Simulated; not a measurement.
# FeCu2GeS4 (Briartite): parallel and opposed starts

Aim: find out whether FeCu2GeS4 (Briartite) carries moments, and which collinear order costs least.

Calculated with an electronic-structure code; PBEsol with U = 3.6 eV on Cu d and U = 2.7 eV on Fe d; plane-wave spin-polarised DFT, collinear, default PAW files, self-consistent single point.

## Step 1: Set-up

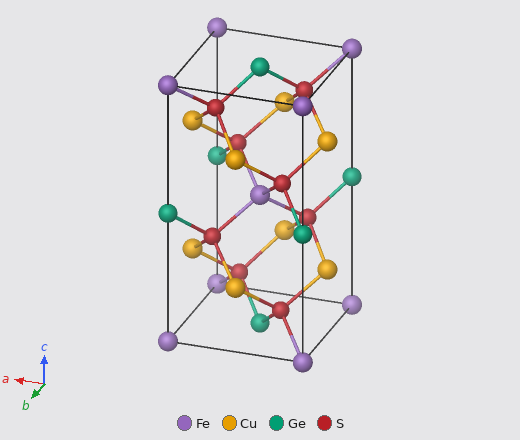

The cell as given, from a free direction (iron purple, copper orange, germanium teal, sulfur red). This picture shows the conventional cell, with its axes. Bonds to atoms that aren't drawn are left out. Some periodic images of atoms are drawn too.

## Step 2: Order 1, typed as ferro +++

A self-consistent run from these starting moments shows which magnetic state they lead to.

All moments start parallel, the simplest order.

input.yaml

```yaml
crystal:
  lattice:
    - [-2.6625, 2.6625, 5.255]
    - [2.6625, -2.6625, 5.255]
    - [2.6625, 2.6625, -5.255]
  atoms:
    - { symbol: Fe, position: [0.0, 0.0, 0.0], spin: 4.0 }
    - { symbol: Cu, position: [0.75, 0.25, 0.5], spin: 1.0 }
    - { symbol: Cu, position: [0.25, 0.75, 0.5], spin: 1.0 }
    - { symbol: Ge, position: [0.5, 0.5, 0.0] }
    - { symbol: S, position: [0.1345, 0.1345, 0.518] }
    - { symbol: S, position: [0.8655, 0.3835, 0.0] }
    - { symbol: S, position: [0.6165, 0.6165, 0.482] }
    - { symbol: S, position: [0.3835, 0.8655, 0.0] }
magnetization:
  spin_polarized: true
kpoints:
  mp_grid: { grid: [8, 8, 8] }
hamiltonian:
  xc: pbesol
  hubbard:
    sites:
      - { species: Cu, l: d, u_eff: 3.6 }
      - { species: Fe, l: d, u_eff: 2.7 }
    projectors: ortho-atomic
scf:
  occupations: { method: fermi_dirac, width: 0.1 }
checkpoint:
  write: ground.run
  compress: false
  write_wavefunctions: false
  write_every: 100000
```

Run with:

```console
> dft run input.yaml --threads 4 --pin off --max-ram 8192MiB --backend cpu --events-out ev --progress --plain --runs-dir out
```

Numbers of over 12 decimals in the logs are rounded to 6 here.

Output:

```text
Engine: dft, x86_64-unknown-linux-gnu
Pseudopotentials: kind: paw
Pseudopotential: Fe, paw, valence charge 16, recommended cutoff 420 eV (normal), Fe.paw
Pseudopotential: Cu, paw, valence charge 19, recommended cutoff 420 eV (normal), Cu.paw
Pseudopotential: Ge, paw, valence charge 14, recommended cutoff 420 eV (normal), Ge.paw
Pseudopotential: S, paw, valence charge 6, recommended cutoff 420 eV (normal), S.paw
Functional definition: PBEsol
  exchange = pbesol_x
  correlation = pbesol_c
Crystal: 8 atoms, lattice volume = 149.009 Å³
Basis set: ecut = 420 eV, 2897 PW (Γ)
Bands: 59, of which v1, the nominal top of the filled ones, is band 46 counted from 1 (45 counted from 0)
Symmetry: 8 space group operations
Space group: I-42m (ITA 121), of the structure as read, at distance tolerance 5.3e-5 Å
Magnetic group: BNS 121.327 (UNI 987), of the structure as read, at distance tolerance 5.3e-5 Å
k-points: 59 of 512 (time reversal used)
Non-local potential: Fe, projectors of the file, l = 0: 3, l = 1: 2, l = 2: 3, l = 3: 1
Non-local potential: Cu, projectors of the file, l = 0: 3, l = 1: 2, l = 2: 3, l = 3: 1
Non-local potential: Ge, projectors of the file, l = 0: 2, l = 1: 2, l = 2: 3, l = 3: 1
Non-local potential: S, projectors of the file, l = 0: 2, l = 1: 2, l = 2: 2
PAW form: soft (Blöchl's): semilocal exchange-correlation on the pseudo side does not see the compensation charge
PAW frozen core: Fe, regenerated for the run's functional, and the local potential with it (the file was generated under x = pbe(κ = 0.804, μ = 0.219515), c = pbe(β = 0.066725))
PAW frozen core: Cu, regenerated for the run's functional, and the local potential with it (the file was generated under x = pbe(κ = 0.804, μ = 0.219515), c = pbe(β = 0.066725))
PAW frozen core: Ge, regenerated for the run's functional, and the local potential with it (the file was generated under x = pbe(κ = 0.804, μ = 0.219515), c = pbe(β = 0.066725))
PAW frozen core: S, regenerated for the run's functional, and the local potential with it (the file was generated under x = pbe(κ = 0.804, μ = 0.219515), c = pbe(β = 0.066725))
PAW one-centre angular grid: Fe, 590 points (default); XC on 64 Gauss nodes
PAW one-centre angular grid: Cu, 590 points (default); XC on 64 Gauss nodes
PAW one-centre angular grid: Ge, 590 points (default); XC on 64 Gauss nodes
PAW one-centre angular grid: S, 110 points (default); XC on 64 Gauss nodes
Initial density: superposition of atomic densities (chi_scale 0.1, normalization cell, long waves kept (reshape's long-wave potential 0.03 eV rms))
Starting moments: Σ|m| = 6 μB on 3 of 8 sites
Initial wavefunctions: pseudopotential atomic-orbital guess
Functional: x = pbesol(κ = 0.804, μ = 0.123457), c = pbesol(β = 0.046)
SCF iter   1: F=—  HF=-25432.550476 eV  |F-HF|=—  |Δ(HF+E_count)|=         —  Δρ=3.02e-1 (↑1.13e-1 ↓3.02e-1)  dr2=2.53e2  dr2_m=1.89e1  M=3.844 μB ∫|m|=4.060 μB  β_m=0.30  ethr=3.10e-3  ⟨swp⟩=6.6  Hψ=26726  notcnv=0
preconditioner: auto → Kerker (q_TF=auto, 2.518 Å⁻¹)  [metal: Δε(μ)=0.001 eV  Ē_g=11.832 eV  σ=0.100 eV  W_gap=0.00  n_scr=36 (ndim 8)  ℏωp=25.1 eV  f_vac=0.000  D(μ)=6.37/eV (n_scr^D=60)]
spin=Collinear: Kerker preconditioning applied to the charge; magnetization (m = ρ↑ − ρ↓) channel mixes plain (no charge-response kernel on spin).
SCF iter   2: F=—  HF=-25431.373463 eV  |F-HF|=—  |Δ(HF+E_count)|=    1.18e0  Δρ=1.79e-1 (↑8.20e-2 ↓1.79e-1)  dr2=6.25e1  dr2_m=6.53e0  M=4.181 μB ∫|m|=4.630 μB  β_m=0.30  ethr=3.10e-3  ⟨swp⟩=4.0  Hψ=19651  notcnv=0  defer=340
SCF iter   3: F=—  HF=-25420.314332 eV  |F-HF|=—  |Δ(HF+E_count)|=    1.11e1  Δρ=8.48e-2 (↑2.47e-2 ↓8.48e-2)  dr2=6.22e0  dr2_m=3.06e0  M=4.001 μB ∫|m|=4.180 μB  β_m=0.30  ethr=3.10e-3  ⟨swp⟩=3.9  Hψ=16450  notcnv=0  defer=225
SCF iter   4: F=—  HF=-25419.711847 eV  |F-HF|=—  |Δ(HF+E_count)|=   6.02e-1  Δρ=3.41e-2 (↑3.41e-2 ↓2.75e-2)  dr2=1.21e0  dr2_m=1.07e0  M=3.997 μB ∫|m|=4.057 μB  β_m=0.30  ethr=3.10e-3  ⟨swp⟩=2.4  Hψ=14607  notcnv=0  defer=300
SCF iter   5: F=—  HF=-25419.929376 eV  |F-HF|=—  |Δ(HF+E_count)|=   2.18e-1  Δρ=2.66e-2 (↑2.66e-2 ↓2.24e-2)  dr2=3.05e-1  dr2_m=7.58e-1  M=3.994 μB ∫|m|=4.041 μB  β_m=0.30  ethr=1.32e-3  ⟨swp⟩=2.8  Hψ=12986  notcnv=0  defer=394
SCF iter   6: F=—  HF=-25420.124548 eV  |F-HF|=—  |Δ(HF+E_count)|=   1.95e-1  Δρ=2.89e-2 (↑1.33e-2 ↓2.89e-2)  dr2=3.87e-1  dr2_m=5.99e-1  M=4.000 μB ∫|m|=4.061 μB  β_m=0.30  ethr=3.31e-4  ⟨swp⟩=2.2  Hψ=11896  notcnv=0  defer=394
SCF iter   7: F=—  HF=-25420.212138 eV  |F-HF|=—  |Δ(HF+E_count)|=   8.76e-2  Δρ=1.59e-2 (↑1.49e-2 ↓1.59e-2)  dr2=6.53e-2  dr2_m=3.11e-1  M=3.999 μB ∫|m|=4.050 μB  β_m=0.30  ethr=3.31e-4  ⟨swp⟩=2.1  Hψ=9790  notcnv=0  defer=391
SCF iter   8: F=—  HF=-25420.295713 eV  |F-HF|=—  |Δ(HF+E_count)|=   8.36e-2  Δρ=1.11e-2 (↑1.11e-2 ↓1.08e-2)  dr2=7.94e-3  dr2_m=1.62e-1  M=3.997 μB ∫|m|=4.037 μB  β_m=0.30  ethr=7.10e-5  ⟨swp⟩=2.4  Hψ=10113  notcnv=0  defer=391
Mixer restart at iter 8: flushing history
spin-set hold released at iteration 8 (site moments contracting): the magnetisation degrees of freedom join the quasi-Newton model from the next iteration; the mixer history was flushed
SCF iter   9: F=—  HF=-25420.344734 eV  |F-HF|=—  |Δ(HF+E_count)|=   4.90e-2  Δρ=8.54e-3 (↑8.54e-3 ↓7.83e-3)  dr2=5.67e-3  dr2_m=9.00e-2  M=3.997 μB ∫|m|=4.032 μB  β_m=0.65  ethr=8.63e-6  ⟨swp⟩=2.0  Hψ=10518  notcnv=0  defer=391
SCF iter  10: F=—  HF=-25420.409002 eV  |F-HF|=—  |Δ(HF+E_count)|=   6.43e-2  Δρ=2.25e-3 (↑1.46e-3 ↓2.25e-3)  dr2=2.10e-2  dr2_m=2.98e-4  M=3.998 μB ∫|m|=4.029 μB  β_m=0.50  ethr=6.17e-6  ⟨swp⟩=2.0  Hψ=12826  notcnv=0  defer=391
SCF iter  11: F=—  HF=-25420.405624 eV  |F-HF|=—  |Δ(HF+E_count)|=   3.38e-3  Δρ=4.00e-4 (↑4.00e-4 ↓3.77e-4)  dr2=1.68e-3  dr2_m=2.60e-5  M=3.997 μB ∫|m|=4.027 μB  β_m=0.75  ethr=6.17e-6  ⟨swp⟩=2.0  Hψ=12459  notcnv=0  defer=391
SCF iter  12: F=—  HF=-25420.405709 eV  |F-HF|=—  |Δ(HF+E_count)|=   8.44e-5  Δρ=4.75e-4 (↑3.85e-4 ↓4.75e-4)  dr2=1.00e-3  dr2_m=1.16e-5  M=3.997 μB ∫|m|=4.026 μB  β_m=0.69  ethr=1.83e-6  ⟨swp⟩=2.0  Hψ=8982  notcnv=0  defer=391
SCF iter  13: F=—  HF=-25420.405592 eV  |F-HF|=—  |Δ(HF+E_count)|=   1.16e-4  Δρ=2.57e-4 (↑2.57e-4 ↓1.81e-4)  dr2=2.65e-4  dr2_m=7.59e-6  M=3.997 μB ∫|m|=4.026 μB  β_m=0.66  ethr=1.09e-6  ⟨swp⟩=2.0  Hψ=10138  notcnv=0  defer=391
SCF iter  14: F=—  HF=-25420.405565 eV  |F-HF|=—  |Δ(HF+E_count)|=   2.74e-5  Δρ=1.26e-4 (↑4.92e-5 ↓1.26e-4)  dr2=4.53e-5  dr2_m=4.25e-6  M=3.997 μB ∫|m|=4.026 μB  β_m=0.83  ethr=2.88e-7  ⟨swp⟩=2.0  Hψ=9213  notcnv=0  defer=391
SCF iter  15: F=—  HF=-25420.405572 eV  |F-HF|=—  |Δ(HF+E_count)|=   6.78e-6  Δρ=3.74e-5 (↑3.74e-5 ↓3.70e-5)  dr2=7.59e-6  dr2_m=3.62e-8  M=3.997 μB ∫|m|=4.026 μB  β_m=0.84  ethr=4.92e-8  ⟨swp⟩=2.0  Hψ=10448  notcnv=0  defer=391
SCF iter  16: F=—  HF=-25420.405572 eV  |F-HF|=—  |Δ(HF+E_count)|=   4.91e-7  Δρ=1.81e-5 (↑1.56e-5 ↓1.81e-5)  dr2=1.74e-6  dr2_m=1.15e-8  M=3.997 μB ∫|m|=4.026 μB  β_m=0.77  ethr=8.25e-9  ⟨swp⟩=2.3  Hψ=9952  notcnv=0  defer=391
SCF iter  17: F=—  HF=-25420.405572 eV  |F-HF|=—  |Δ(HF+E_count)|=   2.34e-7  Δρ=7.28e-6 (↑7.28e-6 ↓6.94e-6)  dr2=4.38e-7  dr2_m=3.81e-9  M=3.997 μB ∫|m|=4.026 μB  β_m=0.89  ethr=1.89e-9  ⟨swp⟩=2.0  Hψ=10570  notcnv=0  defer=391
SCF iter  18: F=—  HF=-25420.405572 eV  |F-HF|=—  |Δ(HF+E_count)|=   6.56e-8  Δρ=3.12e-6 (↑3.12e-6 ↓2.61e-6)  dr2=1.01e-7  dr2_m=5.71e-10  M=3.997 μB ∫|m|=4.026 μB  β_m=0.94  ethr=4.76e-10  ⟨swp⟩=2.3  Hψ=9974  notcnv=0  defer=391
SCF iter  19: F=-25420.405572 eV  HF=-25420.405572 eV  |F-HF|=6.39e-9  |Δ(HF+E_count)|=   1.29e-9  Δρ=1.23e-6 (↑1.05e-6 ↓1.23e-6)  dr2=1.17e-8  dr2_m=2.77e-11  M=3.997 μB ∫|m|=4.026 μB  ethr=1.09e-10  ⟨swp⟩=2.0  Hψ=12153  notcnv=0
SCF 1 converged in 19 iterations: F = -25420.405572 eV  dr2 = 1.17e-8
  greatest PAW one-centre occupation: 1.004 electrons in one spin orbital (limit 2), on the Fe atom at site 0 (counted from 0), in its partial waves of l = 1
SCF converged after 19 iterations
Magnetization: 3.9970 μB (47.9985 up, 44.0015 down)
Absolute magnetization: 4.0261 μB (∫|ρ↑−ρ↓|, with the PAW one-centre terms)
Spin contamination: 0.0256 ħ² per cell (⟨S²⟩ above its minimum at these occupations)
Per-site moments (μB) at R_I (Å): [(3.278300, 0.968840), (0.042592, 0.948644), (0.042592, 0.948644), (0.00679817, 0.922932), (0.044803, 0.922932), (0.044803, 0.922932), (0.044803, 0.922932), (0.044803, 0.922932)]
Free energy (F): -25420.405572 eV
Harris-Foulkes:  -25420.405572 eV  (|F-HF|=6.39e-9)
Internal energy: -25420.403572 eV  (E = F + TS)
E sigma→0 (E₀):  -25420.404572 eV
Entropy (-TS):   -0.002000 eV (-0.250 meV/atom)
Fermi energy:    8.480964 eV
--- Per-component energies (eV) ---
  E_band       = -1547.840013
  E_kinetic    = 1483.758811
  E_local      = -17315.259305  (includes V_loc(G=0)·N_el)
  E_nonlocal   = 1570.378770
  E_hartree    = 7557.454962
  E_xc         = -748.779627
  E_vxc        = -788.852186  (∫ρ·V_xc dr)
  E_hubbard    = 1.361566  (on-site DFT+U / exact-exchange correction)
  E_vhub       = -41.448973  (the Hubbard potential's part of the band-sum identity)
  E_paw        = -8927.513423  (= ΣΔE_a)
  E_vpaw       = -1571.335653  (= ΣTr[D̂ρ^β])
  E_aug_tail   = 0.001526  (compensation charges beyond the density's cutoff)
  E_ewald      = -9043.564192
  E_core_change = 1.757339  (= ΣΔE_core)
  E_smearing   = -0.002000  (= −TS)
  E_closure    = -0.000000  (closes the sum)
  Σ components = -25420.405572   (vs F -25420.405572, Δ=0.00e0)
Occupation matrices written to <dir>
```

The job ended after 33 s (4 threads of Intel Xeon at 2.60GHz (Ice Lake), shared host; peak memory 1.2 GiB).

The column dr2 measures how far the density is from self-consistency, as an energy; F and HF (Harris–Foulkes) agree once it is small.

Site moment by atom:

| atom | site moment (μB) |
| --- | --- |
| Fe1 | 3.28 |
| Cu2 | 0.04 |
| Cu3 | 0.04 |
| Ge4 | 0.01 |
| S5 | 0.04 |
| S6 | 0.04 |
| S7 | 0.04 |
| S8 | 0.04 |

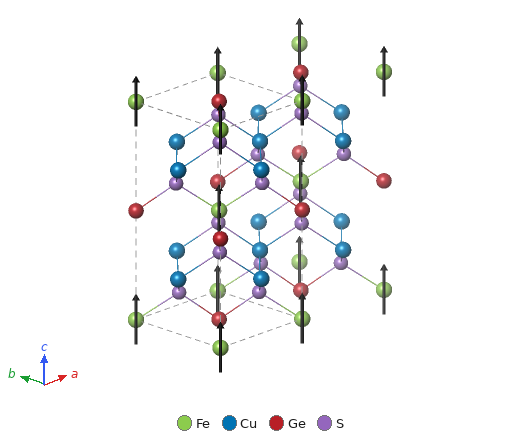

Site moment as arrows, the longest 3.28 μB. Up and down stand for the sign. Arrows give size and sign along the axis of quantisation, drawn up and down the page. Bonds to atoms that aren't drawn are left out. 2×1×1 conventional cells are drawn. Some periodic images of atoms are drawn too.

The run ends ferromagnetic, with moments up to 3.28 μB; some typed moments fell under 0.15 μB.

## Step 3: Order 2, typed as ferri +−−

Now an order with opposed moments, at the same cutoff and smearing.

To compare like with like, the orbital state of the lowest run so far is carried over.

input.yaml

```yaml
crystal:
  lattice:
    - [-2.6625, 2.6625, 5.255]
    - [2.6625, -2.6625, 5.255]
    - [2.6625, 2.6625, -5.255]
  atoms:
    - { symbol: Fe, position: [0.0, 0.0, 0.0], spin: 4.0 }
    - { symbol: Cu, position: [0.75, 0.25, 0.5], spin: -1.0 }
    - { symbol: Cu, position: [0.25, 0.75, 0.5], spin: -1.0 }
    - { symbol: Ge, position: [0.5, 0.5, 0.0] }
    - { symbol: S, position: [0.1345, 0.1345, 0.518] }
    - { symbol: S, position: [0.8655, 0.3835, 0.0] }
    - { symbol: S, position: [0.6165, 0.6165, 0.482] }
    - { symbol: S, position: [0.3835, 0.8655, 0.0] }
magnetization:
  spin_polarized: true
kpoints:
  mp_grid: { grid: [8, 8, 8] }
hamiltonian:
  xc: pbesol
  hubbard:
    occupation_matrices:
      a0_more:
        matrix:
          - [0.9835, 0.0, 0.0, 0.0, 0.0]
          - [0.0, 0.9878, 0.0, 0.0, 0.0]
          - [0.0, 0.0, 0.9878, 0.0, 0.0]
          - [0.0, 0.0, 0.0, 0.996, 0.0]
          - [0.0, 0.0, 0.0, 0.0, 0.9906]
      a0_less:
        matrix:
          - [0.9454, 0.0, 0.0, 0.0, 0.0]
          - [0.0, 0.1286, 0.0, 0.0, 0.0]
          - [0.0, 0.0, 0.1286, 0.0, 0.0]
          - [0.0, 0.0, 0.0, 0.0918, 0.0]
          - [0.0, 0.0, 0.0, 0.0, 0.2363]
      a1_more:
        matrix:
          - [0.9914, 0.0, 0.0, 0.0, 0.0]
          - [0.0, 0.9854, 0.0, 0.0, 0.0]
          - [0.0, 0.0, 0.9854, 0.0, 0.0]
          - [0.0, 0.0, 0.0, 0.9883, 0.0041]
          - [0.0, 0.0, 0.0, 0.0041, 0.9828]
      a1_less:
        matrix:
          - [0.9896, 0.0, 0.0, 0.0, 0.0]
          - [0.0, 0.9783, 0.0, 0.0, 0.0]
          - [0.0, 0.0, 0.9783, 0.0, 0.0]
          - [0.0, 0.0, 0.0, 0.9858, 0.0002]
          - [0.0, 0.0, 0.0, 0.0002, 0.9761]
      a2_more:
        matrix:
          - [0.9914, 0.0, 0.0, 0.0, 0.0]
          - [0.0, 0.9854, 0.0, 0.0, 0.0]
          - [0.0, 0.0, 0.9854, 0.0, 0.0]
          - [0.0, 0.0, 0.0, 0.9883, -0.0041]
          - [0.0, 0.0, 0.0, -0.0041, 0.9828]
      a2_less:
        matrix:
          - [0.9896, 0.0, 0.0, 0.0, 0.0]
          - [0.0, 0.9783, 0.0, 0.0, 0.0]
          - [0.0, 0.0, 0.9783, 0.0, 0.0]
          - [0.0, 0.0, 0.0, 0.9858, -0.0002]
          - [0.0, 0.0, 0.0, -0.0002, 0.9761]
    sites:
      - { site: 0, l: d, u_eff: 2.7, starting_ns: [{ spin: up, occupation_matrix: a0_more }, { spin: down, occupation_matrix: a0_less }] }
      - { site: 1, l: d, u_eff: 3.6, starting_ns: [{ spin: up, occupation_matrix: a1_less }, { spin: down, occupation_matrix: a1_more }] }
      - { site: 2, l: d, u_eff: 3.6, starting_ns: [{ spin: up, occupation_matrix: a2_less }, { spin: down, occupation_matrix: a2_more }] }
    projectors: ortho-atomic
scf:
  occupations: { method: fermi_dirac, width: 0.1 }
  lower_state_search: "off"
checkpoint:
  write: ground.run
  compress: false
  write_wavefunctions: false
  write_every: 100000
```

Output:

```text
[...]
Crystal: 8 atoms, lattice volume = 149.009 Å³
Basis set: ecut = 420 eV, 2897 PW (Γ)
Bands: 59, of which v1, the nominal top of the filled ones, is band 46 counted from 1 (45 counted from 0)
Symmetry: 8 space group operations
[...]
k-points: 59 of 512 (time reversal used)
[...]
Starting moments: Σ|m| = 6 μB on 3 of 8 sites
[...]
SCF iter   1: F=—  HF=-25431.991121 eV  |F-HF|=—  |Δ(HF+E_count)|=         —  Δρ=2.72e-1 (↑1.64e-1 ↓2.72e-1)  dr2=2.50e2  dr2_m=1.76e1  M=-2.488 μB ∫|m|=3.191 μB  β_m=0.30  ethr=3.10e-3  ⟨swp⟩=5.6  Hψ=25511  notcnv=0  defer=163
[...]
SCF iter  18: F=-25420.405572 eV  HF=-25420.405572 eV  |F-HF|=1.69e-8  |Δ(HF+E_count)|=   2.60e-8  Δρ=2.85e-6 (↑1.83e-6 ↓2.85e-6)  dr2=3.26e-8  dr2_m=2.38e-9  M=3.997 μB ∫|m|=4.026 μB  ethr=1.09e-10  ⟨swp⟩=9.5  Hψ=20423  notcnv=0
SCF 1 converged in 18 iterations: F = -25420.405572 eV  dr2 = 3.26e-8
[...]
SCF converged after 18 iterations
Magnetization: 3.9970 μB (47.9985 up, 44.0015 down)
Absolute magnetization: 4.0261 μB (∫|ρ↑−ρ↓|, with the PAW one-centre terms)
[...]
Per-site moments (μB) at R_I (Å): [(3.278291, 0.968840), (0.042592, 0.948644), (0.042592, 0.948644), (0.00679761, 0.922932), (0.044804, 0.922932), (0.044804, 0.922932), (0.044804, 0.922932), (0.044804, 0.922932)]
Free energy (F): -25420.405572 eV
[...]
Internal energy: -25420.403572 eV  (E = F + TS)
E sigma→0 (E₀):  -25420.404572 eV
Entropy (-TS):   -0.002000 eV (-0.250 meV/atom)
Fermi energy:    8.480971 eV
[...]
--- Specified on-site occupations, and those of the state reported ---
  electrons in the specified blocks: 26.1592 specified, 26.1591 found
  site 1 (l=d) ↓: largest change of an orbital's occupation 0.0091; electrons 4.9333 specified, 4.9080 found; spectral distance 0.0121
[...]
site 1 (l=d) ↑: largest change of an orbital's occupation 0.0091; electrons 4.9081 specified, 4.9333 found; spectral distance 0.0121
[...]
Occupation matrices written to <dir>
```

The job ended after 34 s (4 threads; peak memory 1.2 GiB; 2.2 min of CPU time).

Site moment by atom:

| atom | site moment (μB) |
| --- | --- |
| Fe1 | 3.28 |
| Cu2 | 0.04 |
| Cu3 | 0.04 |
| Ge4 | 0.01 |
| S5 | 0.04 |
| S6 | 0.04 |
| S7 | 0.04 |
| S8 | 0.04 |

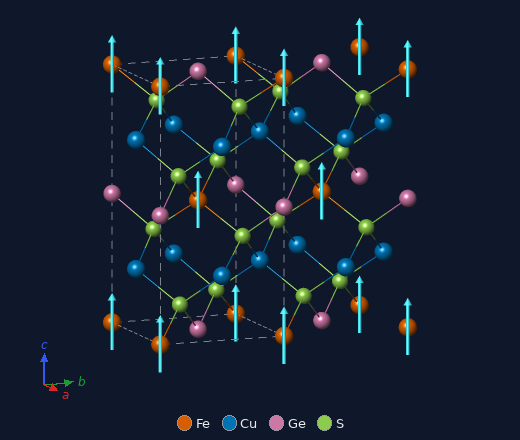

Site moment as arrows, the longest 3.28 μB. Up and down stand for the sign. Arrows give size and sign along the axis of quantisation, drawn up and down the page. Bonds to atoms that aren't drawn are left out. 1×2×1 conventional cells are drawn. Some periodic images of atoms are drawn too.

The run ends ferromagnetic, with moments up to 3.28 μB; some typed moments fell under 0.15 μB.

(Part 1 of 3 ends here.)

[Logs and program files are shortened in this print: banners, set-up blocks, solver, clock and traceback lines can be left out without a mark of their own.]

[Logs are printed without paths, hosts, clocks, repeated set-up lines and the standing remarks that a program may print on its own settings, such as how far it seeks lower states.]

[Hosts, paths, dates, database ids (printed as entryN), source tags and the programs' standing remarks are cut or masked in the printed files.]

[Where a cell is said to come from a database of computed structures, the database is the Materials Project.]
